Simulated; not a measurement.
# A hop: H_i in B

An H interstitial in B (R3̄m), in a supercell of 96 atoms with charge +1. A path for an H atom between two relaxed sites was found by the nudged elastic band method with five images, the highest of which climbs to the saddle (PBEsol). Points are images; the line only guides the eye.

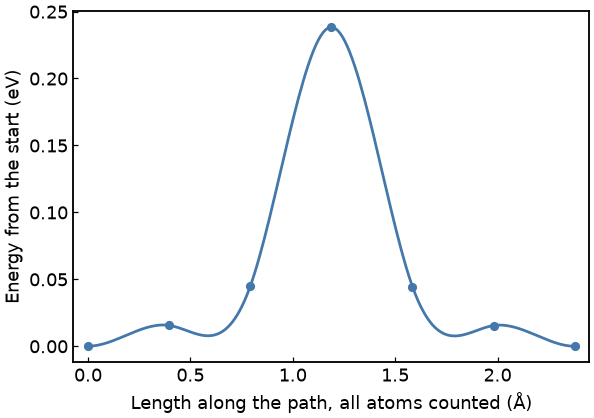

The barrier is 0.24 eV, the same both ways to within 0.01 eV. At the highest image the moving H atom is 1.44 Å from its nearest neighbour, a B atom, against 1.26 Å at the start. With an assumed attempt frequency of 10¹³ per second, that means about 1.0 × 10¹¹ hops per second at 600 K. No image-charge correction is applied; it largely cancels along a path at fixed charge.

Values given without a source come from calculations.

The run (nudged elastic band, PBEsol, B96H, 97 atoms, charge +1, k-mesh 1×1×1, cutoff 420 eV) took 6 min on 4 threads of Arm Neoverse V2, shared host.
